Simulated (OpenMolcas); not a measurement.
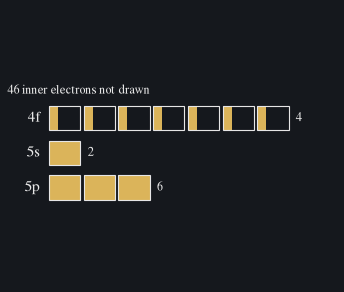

The outer shells of the leading configuration of the lowest level: a box for each of the 2l + 1 orbitals, shaded by the share of the shell that is filled, with the electron count at the right.

**Pm³⁺: multiconfigurational calculation (part 1 of 2)**

System: Pm³⁺, among 6 point charges of −2 e at 2.98 Å, trigonal antiprism (D3d), axial distortion 1.02, whose field is part of the energies.
Method: state-averaged CASSCF, active space 4 electrons in the shell 4f, basis ANO-RCC-VDZP, DKH2 scalar Hamiltonian, spin-orbit coupling by RASSI with atomic mean-field integrals (OpenMolcas).

## Input file
```
&GATEWAY
Coord
1

Pm 0.0 0.0 0.0
Basis=ANO-RCC-VDZP
Group=XYZ
NoMove
AngMom=0.0 0.0 0.0
AMFI
XField
3 Angstrom 0
0.000000 2.465586 1.673704 -2.000000
2.135260 -1.232793 1.673704 -2.000000
2.135260 1.232793 -1.673704 -2.000000
&SEWARD
&RASSCF
FileOrb=start.orb
Symmetry=1
Spin=5
nActEl=4 0 0
Inactive=15 12
Ras2=0 7
CIRoot=35 35 1
SDav=35
CIMx=300
Iter=120 100
PrWF=0.3
OrbListing=Nothing
MaxOrb=0
>>> COPY $Project.JobIph JOB001
&RASSCF
FileOrb=start.orb
Symmetry=1
Spin=3
nActEl=4 0 0
Inactive=15 12
Ras2=0 7
CIRoot=162 162 1
SDav=210
CIMx=300
Iter=120 100
PrWF=0.3
OrbListing=Nothing
MaxOrb=0
CIOnly
>>> COPY $Project.JobIph JOB002
&RASSCF
FileOrb=start.orb
Symmetry=1
Spin=1
nActEl=4 0 0
Inactive=15 12
Ras2=0 7
CIRoot=162 162 1
SDav=196
CIMx=300
Iter=120 100
PrWF=0.3
OrbListing=Nothing
MaxOrb=0
CIOnly
>>> COPY $Project.JobIph JOB003
&RASSI
NrOfJobIphs=3 32 106 31
1 2 3 4 5 6 7 8 9 10 11 12 13 14 15 16 17 18 19 20 21 22 23 24 25 26 27
28 29 30 31 32
1 2 3 4 5 6 7 8 9 10 11 12 13 14 15 16 17 18 19 20 21 22 23 24 25 26 27
28 29 30 31 32 33 34 35 36 37 38 39 40 41 42 43 44 45 46 47 48 49 50 51
52 53 54 55 56 57 58 59 60 61 62 63 64 65 66 67 68 69 70 71 72 73 74 75
76 77 78 79 80 81 82 83 84 85 86 87 88 89 90 91 92 93 94 95 96 97 98 99
100 101 102 103 104 105 106
1 2 3 4 5 6 7 8 9 10 11 12 13 14 15 16 17 18 19 20 21 22 23 24 25 26 27
28 29 30 31
IphNames
JOB001
JOB002
JOB003
EJob
SpinOrbit
DIPRint=1.0
SOCoupling=1000.0
Subsets=2
Property=9
'ANGMOM' 1 'ANGMOM' 2 'ANGMOM' 3 'MLTPL  1' 1 'MLTPL  1' 2 'MLTPL  1' 3
'AMFI' 1 'AMFI' 2 'AMFI' 3
SOProperty=3
'ANGMOM' 1 'ANGMOM' 2 'ANGMOM' 3
```

The file start.orb holds starting orbitals from an earlier step. A driver script formed the levels outside the program, from RASSI's spin-orbit matrix and the active-space energies, averaged over the components of each term or state.

Hardware: 1 thread of Arm Neoverse V2, 24 GiB of memory available, shared host.

Launched with:
```bash
OMP_NUM_THREADS=1 MOLCAS_MEM=2252 MOLCAS_PROJECT=a pymolcas a.inp > a.log  # once for each step of the input, in one work folder
```

## Output (extracts)
```
--- SEWARD ---
Basis set label: PM.ANO-RCC...7S6P4D2F1G.

      Electronic valence basis set:
      ------------------
      Associated Effective Charge  61.000000 au
      Associated Actual Charge     61.000000 au
      Nuclear Model: Point charge

      Shell  nPrim  nBasis  Cartesian Spherical Contaminant
         s      25       7        X
         p      22       6        X
         d      15       4                 X
         f      11       2                 X
         g       4       1                 X
                  Relativistic Douglas-Kroll-Hess integrals:
                    - DKH order of Hamiltonian: 2
                    - DKH order of Properties : 0
                  Atomic mean-field integrals
--- RASSCF ---
Wave function specifications:
      -----------------------------

      Number of closed shell electrons          54
      Number of electrons in active shells       4
      Max number of holes in RAS1 space          0
      Max nr of electrons in RAS3 space          0
      Number of inactive orbitals               27
      Number of active orbitals                  7
      Number of secondary orbitals              34
      Spin quantum number                      2.0
      State symmetry                             1
Orbital specifications:
      -----------------------

      Symmetry species                           1   2
                                                ag  au
      Frozen orbitals                            0   0
      Inactive orbitals                         15  12
      Active orbitals                            0   7
      RAS1 orbitals                              0   0
      RAS2 orbitals                              0   7
      RAS3 orbitals                              0   0
      Secondary orbitals                        21  13
      Deleted orbitals                           0   0
      Number of basis functions                 36  32
      Number of CSFs                            35
      Number of root(s) required                35
      Iter CI   SX   CI       RASSCF       Energy    max ROT     max BLB   max BLB  Level Ln srch  Step   QN
          iter iter root      energy       change     param      element    value   shift minimum  type update
 Nr of preliminary CI iterations:   1
      Total energies have been shifted. Add               -10000.00 au
        1   1    7    0   -17.07672847    0.00E+00  -1.05E-01*  10  23 2 -2.85E-01*  0.03   0.00    SX    NO
        2   1    8    0   -17.18891101   -1.12E-01* -6.43E-02   12  20 1 -1.31E-01*  0.44   0.00    SX    NO
        3   1    7    0   -17.21564090   -2.67E-02* -2.73E-02   13  21 1  5.74E-02*  0.25   0.00    SX    NO
        4   1    7    0   -17.21996424   -4.32E-03* -1.56E-02   12  20 1 -2.95E-02*  0.34   0.00    SX    NO
        5   1    7    0   -17.22129598   -1.33E-03*  5.00E-03   13  21 1  1.55E-02*  0.29   0.66    QN   YES
        6   1    6    0   -17.22175592   -4.60E-04*  3.13E-04    7  23 2  3.87E-04*  0.31   1.02    QN   YES
        7   1    5    0   -17.22175624   -3.21E-07*  1.39E-04   10  20 2  8.58E-05   0.31   0.88    QN   YES
        8   1    5    0   -17.22175629   -4.56E-08*  1.54E-05    9  25 2 -3.60E-05   0.31   0.95    QN   YES
        9   1    4    0   -17.22175629   -2.41E-09   4.16E-06   10  14 2 -6.63E-06   0.31   1.16    QN   YES
      Convergence after  9 iterations
       10   1    4    0   -17.22175629   -1.53E-10   4.16E-06   10  14 2 -1.74E-06   0.31   1.16    QN   YES
      Natural orbitals and occupation numbers for root  1
      sym 2:   0.537593   0.693665   0.316734   0.938418   0.316734   0.693664   0.503191
      Natural orbitals and occupation numbers for root  2
      sym 2:   0.545898   0.700238   0.299762   1.000000   0.299762   0.700238   0.454102
      Natural orbitals and occupation numbers for root  3
      sym 2:   0.772984   0.830721   0.605166   0.283991   0.762367   0.299407   0.445364
::    RASSCF root number  1 Total energy: -10017.29131836
::    RASSCF root number  2 Total energy: -10017.29129615
::    RASSCF root number  3 Total energy: -10017.29115926
::    RASSCF root number  4 Total energy: -10017.29115926
::    RASSCF root number  5 Total energy: -10017.29110675
::    RASSCF root number  6 Total energy: -10017.29110391
::    RASSCF root number  7 Total energy: -10017.29110391
::    RASSCF root number  8 Total energy: -10017.29067988
::    RASSCF root number  9 Total energy: -10017.29066600
::    RASSCF root number 10 Total energy: -10017.29066600
::    RASSCF root number 11 Total energy: -10017.29063865
::    RASSCF root number 12 Total energy: -10017.29063865
::    RASSCF root number 13 Total energy: -10017.29063279
::    RASSCF root number 14 Total energy: -10017.22231588
::    RASSCF root number 15 Total energy: -10017.22194773
::    RASSCF root number 16 Total energy: -10017.22194773
::    RASSCF root number 17 Total energy: -10017.22177496
::    RASSCF root number 18 Total energy: -10017.22172284
::    RASSCF root number 19 Total energy: -10017.22148618
::    RASSCF root number 20 Total energy: -10017.22148618
::    RASSCF root number 21 Total energy: -10017.22140353
::    RASSCF root number 22 Total energy: -10017.18289003
::    RASSCF root number 23 Total energy: -10017.18255236
::    RASSCF root number 24 Total energy: -10017.18255236
::    RASSCF root number 25 Total energy: -10017.18252506
::    RASSCF root number 26 Total energy: -10017.18228402
::    RASSCF root number 27 Total energy: -10017.18228402
::    RASSCF root number 28 Total energy: -10017.18163673
::    RASSCF root number 29 Total energy: -10017.18163007
::    RASSCF root number 30 Total energy: -10017.18163007
--- RASSCF ---
Wave function specifications:
      -----------------------------

      Number of closed shell electrons          54
      Number of electrons in active shells       4
      Max number of holes in RAS1 space          0
      Max nr of electrons in RAS3 space          0
      Number of inactive orbitals               27
      Number of active orbitals                  7
      Number of secondary orbitals              34
      Spin quantum number                      1.0
      State symmetry                             1
Orbital specifications:
      -----------------------

      Symmetry species                           1   2
                                                ag  au
      Frozen orbitals                            0   0
      Inactive orbitals                         15  12
      Active orbitals                            0   7
      RAS1 orbitals                              0   0
      RAS2 orbitals                              0   7
      RAS3 orbitals                              0   0
      Secondary orbitals                        21  13
      Deleted orbitals                           0   0
      Number of basis functions                 36  32
      Number of CSFs                           210
      Number of root(s) required               162
      Iter CI   SX   CI       RASSCF       Energy    max ROT     max BLB   max BLB  Level Ln srch  Step   QN
          iter iter root      energy       change     param      element    value   shift minimum  type update
 Nr of preliminary CI iterations:   1
        1   1    0    0-10017.12759648    0.00E+00   0.00E+00   13  26 2 -7.55E-03*  0.00   0.00    SX    NO
      Natural orbitals and occupation numbers for root  1
      sym 2:   0.547933   0.579970   0.561442   0.588138   0.561442   0.579970   0.581104
      Natural orbitals and occupation numbers for root  2
      sym 2:   0.548744   0.600518   0.553669   0.583718   0.550014   0.597000   0.566337
      Natural orbitals and occupation numbers for root  3
      sym 2:   0.577000   0.541438   0.543203   0.582642   0.590446   0.598445   0.566827
::    RASSCF root number  1 Total energy: -10017.20847131
::    RASSCF root number  2 Total energy: -10017.20847013
::    RASSCF root number  3 Total energy: -10017.20847013
::    RASSCF root number  4 Total energy: -10017.20845926
::    RASSCF root number  5 Total energy: -10017.20845926
::    RASSCF root number  6 Total energy: -10017.20844741
::    RASSCF root number  7 Total energy: -10017.20837641
::    RASSCF root number  8 Total energy: -10017.20835531
::    RASSCF root number  9 Total energy: -10017.20835531
::    RASSCF root number 10 Total energy: -10017.20833853
::    RASSCF root number 11 Total energy: -10017.20833853
::    RASSCF root number 12 Total energy: -10017.20833273
::    RASSCF root number 13 Total energy: -10017.20831823
::    RASSCF root number 14 Total energy: -10017.20826508
::    RASSCF root number 15 Total energy: -10017.20826508
::    RASSCF root number 16 Total energy: -10017.18594406
::    RASSCF root number 17 Total energy: -10017.18594406
::    RASSCF root number 18 Total energy: -10017.18571440
::    RASSCF root number 19 Total energy: -10017.18569728
::    RASSCF root number 20 Total energy: -10017.18569728
::    RASSCF root number 21 Total energy: -10017.18513876
::    RASSCF root number 22 Total energy: -10017.18513235
::    RASSCF root number 23 Total energy: -10017.18513235
::    RASSCF root number 24 Total energy: -10017.18495155
::    RASSCF root number 25 Total energy: -10017.18495155
::    RASSCF root number 26 Total energy: -10017.18488927
::    RASSCF root number 27 Total energy: -10017.17705676
::    RASSCF root number 28 Total energy: -10017.17705676
::    RASSCF root number 29 Total energy: -10017.17693155
::    RASSCF root number 30 Total energy: -10017.17674007
--- RASSCF ---
Wave function specifications:
      -----------------------------

      Number of closed shell electrons          54
      Number of electrons in active shells       4
      Max number of holes in RAS1 space          0
      Max nr of electrons in RAS3 space          0
      Number of inactive orbitals               27
      Number of active orbitals                  7
      Number of secondary orbitals              34
      Spin quantum number                      0.0
      State symmetry                             1
Orbital specifications:
      -----------------------

      Symmetry species                           1   2
                                                ag  au
      Frozen orbitals                            0   0
      Inactive orbitals                         15  12
      Active orbitals                            0   7
      RAS1 orbitals                              0   0
      RAS2 orbitals                              0   7
      RAS3 orbitals                              0   0
      Secondary orbitals                        21  13
      Deleted orbitals                           0   0
      Number of basis functions                 36  32
      Number of CSFs                           196
      Number of root(s) required               162
      Iter CI   SX   CI       RASSCF       Energy    max ROT     max BLB   max BLB  Level Ln srch  Step   QN
          iter iter root      energy       change     param      element    value   shift minimum  type update
 Nr of preliminary CI iterations:   1
        1   1    0    0-10017.05779469    0.00E+00   0.00E+00   17  30 2 -1.28E-02*  0.00   0.00    SX    NO
      Natural orbitals and occupation numbers for root  1
      sym 2:   0.431955   0.725427   0.396948   0.878662   0.396952   0.725426   0.444631
      Natural orbitals and occupation numbers for root  2
      sym 2:   0.434324   0.645341   0.222038   0.862897   0.771771   0.620550   0.443080
      Natural orbitals and occupation numbers for root  3
      sym 2:   0.354499   0.641837   0.635496   0.906608   0.242444   0.682728   0.536389
::    RASSCF root number  1 Total energy: -10017.15808987
::    RASSCF root number  2 Total energy: -10017.15808524
::    RASSCF root number  3 Total energy: -10017.15808524
::    RASSCF root number  4 Total energy: -10017.15807441
::    RASSCF root number  5 Total energy: -10017.15807441
::    RASSCF root number  6 Total energy: -10017.15806669
::    RASSCF root number  7 Total energy: -10017.15800700
::    RASSCF root number  8 Total energy: -10017.15797842
::    RASSCF root number  9 Total energy: -10017.15797842
::    RASSCF root number 10 Total energy: -10017.15790331
::    RASSCF root number 11 Total energy: -10017.15790331
::    RASSCF root number 12 Total energy: -10017.15779729
::    RASSCF root number 13 Total energy: -10017.15779551
::    RASSCF root number 14 Total energy: -10017.15769492
::    RASSCF root number 15 Total energy: -10017.15769492
::    RASSCF root number 16 Total energy: -10017.15767770
::    RASSCF root number 17 Total energy: -10017.15767770
::    RASSCF root number 18 Total energy: -10017.14299887
::    RASSCF root number 19 Total energy: -10017.14299887
::    RASSCF root number 20 Total energy: -10017.14283080
::    RASSCF root number 21 Total energy: -10017.14283080
::    RASSCF root number 22 Total energy: -10017.14274829
::    RASSCF root number 23 Total energy: -10017.13216401
::    RASSCF root number 24 Total energy: -10017.13216401
::    RASSCF root number 25 Total energy: -10017.13197657
::    RASSCF root number 26 Total energy: -10017.13115961
::    RASSCF root number 27 Total energy: -10017.13115961
::    RASSCF root number 28 Total energy: -10017.13092796
::    RASSCF root number 29 Total energy: -10017.13080093
::    RASSCF root number 30 Total energy: -10017.13080093
```

(Continued in part 2.) Outcome of the run: converged.

Run time: the OpenMolcas run behind this took 55 s of wall time on one thread of Arm Neoverse V2. The machine was shared with other jobs.
